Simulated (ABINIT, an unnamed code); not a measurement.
# A GW chain in ABINIT: GeSe (Pnma), part 3 of 3

Wanted: ground state, empty states, screening and self-energy for GeSe (Pnma).

ABINIT 10.8.3; PBE and many-body steps on it, plane waves. Known limits of the many-body steps: not at the basis limit; no spin-orbit coupling; coarse k mesh.

So far. Step 3 (Bands along the symmetry lines): The gap is 0.641 eV, −0.097 eV from the run before at this level. Step 4 (Empty states on the mesh, 1×4×4 mesh, 225 bands): On this mesh the gap is 0.738 eV.

The database entry behind the starting cell differs from later determinations by our own check (about 0.3 % short), so it need not match the best structure at ambient conditions.

## (5) Screening, 1×4×4 mesh, 205 bands, screening to 149.7 eV

The RPA dielectric matrix is built and inverted for each q.

This step: RPA screening on PBE, plane waves, norm-conserving pseudopotentials.

The input, run.abi:

```
acell 3*1.0 Angstrom
rprim 
  10.790000000000 0.000000000000 0.000000000000
  0.000000000000 3.820000000000 0.000000000000
  0.000000000000 0.000000000000 4.380000000000
ntypat 2
znucl 32 34
natom 8
typat 1 1 1 1 2 2 2 2
xred 
  0.121000000000 0.750000000000 0.894000000000
  0.621000000000 0.750000000000 0.606000000000
  0.379000000000 0.250000000000 0.394000000000
  0.879000000000 0.250000000000 0.106000000000
  0.852000000000 0.750000000000 0.497000000000
  0.352000000000 0.750000000000 0.003000000000
  0.648000000000 0.250000000000 0.997000000000
  0.148000000000 0.250000000000 0.503000000000
pp_dirpath "pseudos"
pseudos "Ge.upf, Se.upf"
ecut 56
ngkpt 1 4 4
nshiftk 1
shiftk 0 0 0
kptopt 1
chksymbreak 0
istwfk *1
occopt 1
irdwfk 1
optdriver 3
nband 205
ecuteps 5.5
inclvkb 2
awtr 1
symchi 1
indata_prefix "in"
outdata_prefix "out"
tmpdata_prefix "tmp"
gwmem 10
```

On the command line:

```
OMP_NUM_THREADS=1 mpirun -n 4 abinit run.abi > log
```

Numbers of over 12 decimals in the logs are rounded to 6 here.

What it wrote:

```text
.Version 10.8.3 of ABINIT. v10.8.2 released Aug 2026.

 Symmetries : space group Pn m a (# 62); Bravais oP (primitive ortho.)
[... echo of the input left out ...]
== DATASET  1 ==================================================================
-   mpi_nproc: 4, omp_nthreads: 1 (-1 if OMP is not activated)

--- !DatasetInfo
iteration_state: {dtset: 1, }
dimensions: {natom: 8, nkpt: 9, mband: 205, nsppol: 1, nspinor: 1, nspden: 1, mpw: 24448, }
cutoff_energies: {ecut:  56.0, pawecutdg:  -1.0, }
electrons: {nelect:   1.84000000E+02, charge:   0.00000000E+00, occopt:   1.00000000E+00, tsmear:   1.00000000E-02, }

 SCREENING: Calculation of the susceptibility and dielectric matrices

 Based on a program developped by R.W. Godby, V. Olevano, G. Onida, and L. Reining.
 Incorporated in ABINIT by V. Olevano, G.-M. Rignanese, and M. Torrent.
.Using double precision arithmetic ; gwpc =  8

[... cell and pseudopotentials left out ...]
--------------------------------------------------------------------------------

 ==== K-mesh for the wavefunctions ====
 Number of points in the irreducible wedge :     9
[... list of points left out ...]
 Together with  8 symmetry operations and time-reversal symmetry
 yields    16 points in the full Brillouin Zone.

 ==== Q-mesh for the screening function ====
 Number of points in the irreducible wedge :     9
[... list of points left out ...]
 Together with  8 symmetry operations and time-reversal symmetry
 yields    16 points in the full Brillouin Zone.

 setmesh: FFT mesh size selected  =    96x   32x   40
          total number of points  =       122880

 vcoul_init : cutoff-mode = AUXILIARY_FUNCTION
 q-points for optical limit:   1
     1)      0.000010    0.000020    0.000030

- screening: taking advantage of time-reversal symmetry
- Maximum band index for partially occupied states nbvw = 92
- Remaining bands to be divided among processors   nbcw = 113
- Number of bands treated by each node ~28

 Number of electrons calculated from density =  184.0000; Expected =  184.0000
 average of density, n =  0.151030
 r_s =    1.1649
 omega_plasma =   37.4875 [eV]

 calculating chi0 at frequencies [eV] :
  1    0.000000E+00    0.000000E+00
  2    0.000000E+00    3.748752E+01

--------------------------------------------------------------------------------
  q-point number  1        q = ( 0.000000, 0.000000, 0.000000) [r.l.u.]
--------------------------------------------------------------------------------
[... chi0 elements left out ...]
 For q-point:  0.000010 0.000020 0.000030
  dielectric constant =  14.0540
  dielectric constant without local fields =  16.2162

  Average fulfillment of the sum rule on Im[epsilon] for q-point    1 :     22.78  [%]
[... wings left out ...]
  q-point number  2        q = ( 0.000000, 0.250000, 0.000000) [r.l.u.]
--------------------------------------------------------------------------------
[... chi0 elements left out ...]
  Average fulfillment of the sum rule on Im[epsilon] for q-point    2 :     23.81  [%]

 [... 7 further q-points ...]
```

Numbers from this step:

| Property | Result |
| --- | --- |
| ε∞ with local fields, on this mesh, along the program's q direction | 14.05 |
| the same without local fields | 16.22 |
| plasma frequency | 37.49 eV |
| plane waves in the screening matrix | 763 |

Local fields lower ε∞ by 13 %. On a Γ-centred mesh this coarse the value itself is usually too large, while a short band sum pulls it down.

## (6) Self-energy, 1×4×4 mesh, 205 bands, screening to 149.7 eV

The self-energy is evaluated for the states that the input lists, and the levels follow from it, in one-shot runs by the linearised quasiparticle equation.

This step: G0W0 on PBE, plane waves, norm-conserving pseudopotentials.

run.abi, as its differences from that of step 5:

```diff
@@ -29,8 +29,15 @@
 irdwfk 1
-optdriver 3
+optdriver 4
 nband 205
+gwcalctyp 0
+ecutsigx 56
+symsigma 1
+nkptgw 1
+kptgw 
+  0.0000000000 0.0000000000 0.0000000000
+bdgw 
+  91 94
 ecuteps 5.5
-inclvkb 2
-awtr 1
-symchi 1
+irdscr 1
+ppmodel 1
 indata_prefix "in"
```

What it wrote:

```text
.Version 10.8.3 of ABINIT. v10.8.2 released Aug 2026.

 Symmetries : space group Pn m a (# 62); Bravais oP (primitive ortho.)
[... echo of the input left out ...]
== DATASET  1 ==================================================================
-   mpi_nproc: 4, omp_nthreads: 1 (-1 if OMP is not activated)

--- !DatasetInfo
iteration_state: {dtset: 1, }
dimensions: {natom: 8, nkpt: 9, mband: 205, nsppol: 1, nspinor: 1, nspden: 1, mpw: 24448, }
cutoff_energies: {ecut:  56.0, pawecutdg:  -1.0, }
electrons: {nelect:   1.84000000E+02, charge:   0.00000000E+00, occopt:   1.00000000E+00, tsmear:   1.00000000E-02, }

 SIGMA: Calculation of the GW corrections

 Based on a program developped by R.W. Godby, V. Olevano, G. Onida, and L. Reining.
 Incorporated in ABINIT by V. Olevano, G.-M. Rignanese, and M. Torrent.
.Using double precision arithmetic ; gwpc =  8

[... cell and pseudopotentials left out ...]
--------------------------------------------------------------------------------

 ==== K-mesh for the wavefunctions ====
 Number of points in the irreducible wedge :     9
[... list of points left out ...]
 Together with  8 symmetry operations and time-reversal symmetry
 yields    16 points in the full Brillouin Zone.

 ==== Q-mesh for screening function ====
 Number of points in the irreducible wedge :     9
[... list of points left out ...]
 Together with  8 symmetry operations and time-reversal symmetry
 yields    16 points in the full Brillouin Zone.

 vcoul_init : cutoff-mode = AUXILIARY_FUNCTION
 q-points for optical limit:   1
     1)      0.000010    0.000020    0.000030
 setmesh: FFT mesh size selected  =   144x   50x   60
          total number of points  =       432000

 Number of electrons calculated from density =  184.0000; Expected =  184.0000
 average of density, n =  0.151030
 r_s =    1.1649
 omega_plasma =   37.4875 [eV]

 === KS Band Gaps ===
  >>>> For spin  1
   Minimum direct gap =   0.7378 [eV], located at k-point      :   0.0000  0.0000  0.0000
   Fundamental gap    =   0.7378 [eV], Top of valence bands at :   0.0000  0.0000  0.0000
                                       Bottom of conduction at :   0.0000  0.0000  0.0000
 SIGMA fundamental parameters:
 PLASMON POLE MODEL  1
 number of plane-waves for SigmaX                24355
 number of plane-waves for SigmaC and W            763
 number of plane-waves for wavefunctions         24355
 number of bands                                   205
 number of independent spin polarizations            1
 number of spinorial components                      1
 number of k-points in IBZ                           9
 number of q-points in IBZ                           9
 number of symmetry operations                       8
 number of k-points in BZ                           16
 number of q-points in BZ                           16
 number of frequencies for dSigma/dE                 9
 frequency step for dSigma/dE [eV]                0.25
 number of omega for Sigma on real axis              0
 max omega for Sigma on real axis  [eV]           0.00
 zcut for avoiding poles [eV]                     0.10

 EPSILON^-1 parameters (SCR file):
 dimension of the eps^-1 matrix on file            763
 dimension of the eps^-1 matrix used               763
 number of plane-waves for wavefunctions         24355
 number of bands                                   205
 number of q-points in IBZ                           9
 number of frequencies                               2
 number of real frequencies                          1
 number of imag frequencies                          1

 matrix elements of self-energy operator (all in [eV])

 Perturbative Calculation

--- !SelfEnergy_ee
iteration_state: {dtset: 1, }
kpoint     : [   0.000,    0.000,    0.000, ]
spin       : 1
KS_gap     :    0.738
QP_gap     :    1.064
Delta_QP_KS:    0.326
data: !SigmaeeData |
     Band     E0 <VxcDFT>   SigX SigC(E0)      Z dSigC/dE  Sig(E)    E-E0       E
       91   5.337 -13.588 -15.521   1.937   0.786  -0.272 -13.585   0.003   5.340
       92   6.069 -14.202 -15.764   1.704   0.788  -0.268 -14.089   0.113   6.181
       93   6.807 -11.481  -7.562  -3.368   0.796  -0.256 -11.042   0.438   7.245
       94   8.824 -11.341  -7.325  -3.456   0.800  -0.250 -10.893   0.448   9.273

== END DATASET(S) ==============================================================
================================================================================

 -outvars: echo values of variables after computation  --------
           etotal      0.0000000000E+00
            nband         205
             nkpt           9
          spgroup          62
 [... the other variables as echoed above ...]

 Calculation completed.
```

Numbers from this step:

- G0W0 gap on the points computed: 1.064 eV
- starting gap on the mesh: 0.7380 eV
- k of the valence top: 0, 0, 0
- k of the conduction bottom: 0, 0, 0
- Z at the valence top: 0.788
- Z at the conduction bottom: 0.796
- least direct G0W0 gap on the computed points: 1.064 eV

The gap on the mesh goes from 0.74 eV to 1.06 eV, a correction of +0.33 eV.

Limits: finite bands, cutoff and mesh; no spin-orbit coupling; coarse k mesh. v1 is the top filled band, c1 the lowest empty one. Levels before and after the correction, in eV, zero at the valence-band top of each column:

|  | conduction bottom | valence top |
| --- | --- | --- |
| Kohn-Sham | 0.74 | 0.00 |
| G0W0 | 1.06 | 0.00 |

|  | level | energy (eV) |
| --- | --- | --- |
| Kohn-Sham | Γ v2 | -0.732 |
| Kohn-Sham | Γ v1 | 0.000 |
| Kohn-Sham | Γ c1 | 0.738 |
| Kohn-Sham | Γ c2 | 2.756 |
| G0W0 | Γ v2 | -0.841 |
| G0W0 | Γ v1 | 0.000 |
| G0W0 | Γ c1 | 1.064 |
| G0W0 | Γ c2 | 3.092 |

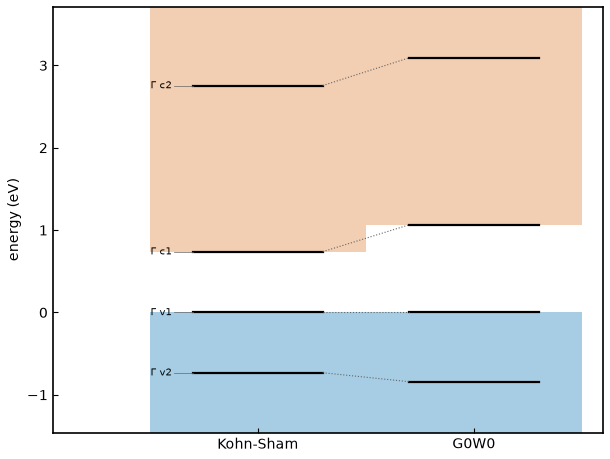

Levels before and after the correction. Shaded: valence and conduction bands.

## (8) Summary of results

```
PBE gap                              : 0.64 eV, indirect
G0W0 gap on the mesh                 : 1.06 eV
G0W0 gap over the zone (rigid shift) : 0.97 eV
GW settings                          : 1×4×4 mesh, 205 bands, screening to 149.7 eV, Godby-Needs plasmon pole
known limits                         : not at the basis limit; no spin-orbit coupling; coarse k mesh
```

G0W0 moves the gap on the mesh from 0.74 eV to 1.06 eV (+0.33 eV), with Z of 0.79 and 0.80 at the edges. The mesh misses the band edges by 0.10 eV in all; a rigid shift gives 0.97 eV for the zone. Local fields lower the RPA ε∞ on this mesh from 16.22 to 14.05; a Γ-centred mesh this coarse tends to raise both, most where the direct gap is narrow, while a short band sum lowers them. Only 1 of the mesh's irreducible points was corrected, so a valley elsewhere could overtake. The dearest step here is «screening». Bands and cutoff are finite, so the gap is not at the basis limit. The miss can reach some tenths of an eV and take either sign; the mesh is an error of its own. In the G0W0 run levels were corrected at 1 k point alone, so a gap called «on the mesh» is the least over those, and an edge elsewhere would be missed. A denser mesh or path gives a starting gap of 0.64 eV: the GW mesh misses a band edge, so its gaps are not the fundamental one. The 1×4×4 mesh is coarse for this cell, which bears on the long-range parts of exchange and screening. The many-body steps are scalar-relativistic: spin-orbit coupling is not in them.

[Paths, hosts, dates, memory and timing lines, banners, echoed tables and standing remarks are left out of the program output.]

[Logs are printed without paths, hosts, clocks, repeated set-up lines and the standing remarks that a program may print on its own settings, such as how far it seeks lower states.]

[Runs of the session that timed out or met a known fault of the program may be left out.]

[Hosts, paths, dates, database ids (printed as entryN), source tags and the programs' standing remarks are cut or masked in the printed files.]

[G0W0 gaps are taken among the corrected bands and points alone; a level outside them can change the order at an edge.]

[Where the unnamed code stands beside ABINIT at settings called matched, ABINIT's density can come from a denser mesh and the files from another edition; pairs whose starting gaps differed by over 0.03 eV were left out, so agreement reads better than it is.]
